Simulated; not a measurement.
# Vibrational modes of Mn₃AlC

Mn₃AlC, cubic, space group Pm3̄m (No. 221); a = 3.758 Å. Drawn are three of the zone-centre modes. The arrows give direction and relative size of each atom's displacement. Modes computed with PBEsol by linear response (a plane-wave cutoff of 420 eV and 12 × 12 × 12 k-points), at the computed lattice constants.

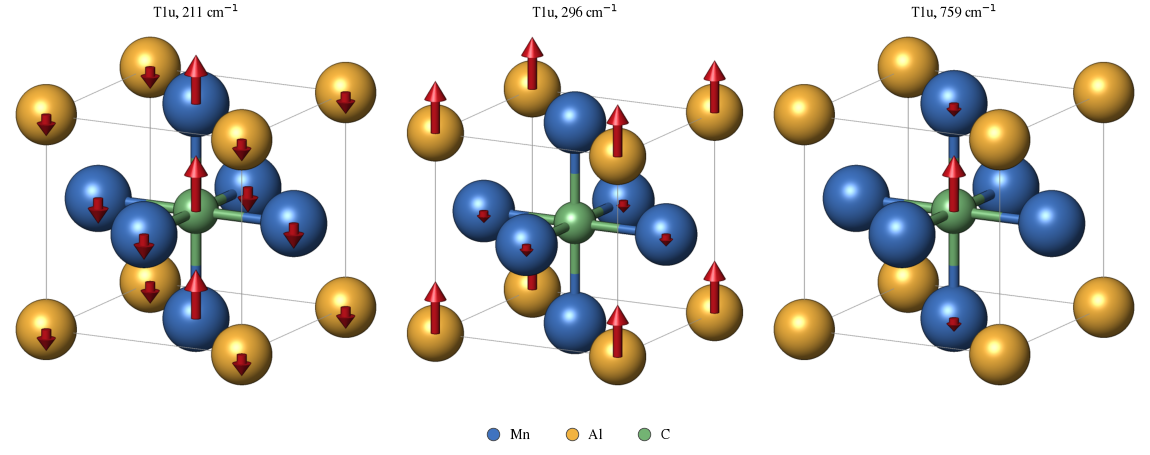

The T1u mode at 211 cm⁻¹ is threefold, so the motion can also point elsewhere; in it Mn has 80 % of the kinetic energy. The T1u mode at 296 cm⁻¹ is threefold, so the motion can also point elsewhere; in it Al has 82 % of the kinetic energy. The T1u mode at 759 cm⁻¹ is threefold, so the motion can also point elsewhere; in it C has 79 % of the kinetic energy.

The run says nothing on whether this crystal structure is the stable one. The run is spin-polarised and ferromagnetic; other magnetic orders weren't compared here.

Measured cost: 97 s on 4 threads of AMD EPYC 9R14 (Zen 4), shared host (DFPT phonons, PBEsol, spin-polarised, Mn3AlC, 5 atoms, k-mesh 12×12×12, cutoff 420 eV).
